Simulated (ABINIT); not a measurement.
# ZnSe: electron bands

Stilleite (ZnSe), cubic, space group F4̄3m (No. 216); a = 5.668 Å. The plot shows bands calculated in ABINIT with the PBE functional (a plane-wave cutoff of 1306 eV). Dots are the computed points. Zero is the top of the valence band.

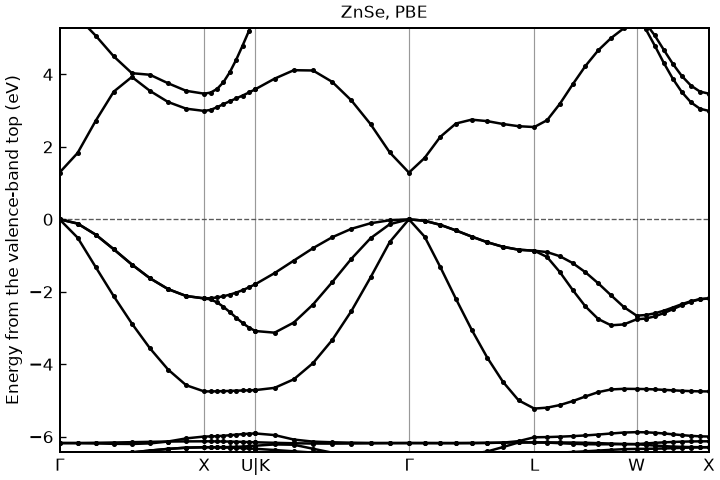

Both band edges lie at Γ on this path. The smallest gap on the path, 1.29 eV, is a vertical one to within 0.01 eV. The top valence bands (3 of them) reach down to −5.2 eV. Gaps from PBE tend to fall short of measured ones, often by a third or more. The run leaves out spin–orbit coupling, which splits some of these bands by up to a few tenths of an eV.

Measured cost of this study's runs, whether or not they are used above (ABINIT, PBE, ZnSe, 2 atoms, cutoff 48 Ha), all on 4 MPI ranks of Arm Neoverse V1, shared host:

| run | k-mesh | wall time |
| --- | --- | --- |
| SCF | 6×6×6 | 28 s |
| bands | – | 30 s |

Each time is that of one step. Some steps read the files of earlier runs, which need not all be listed here.
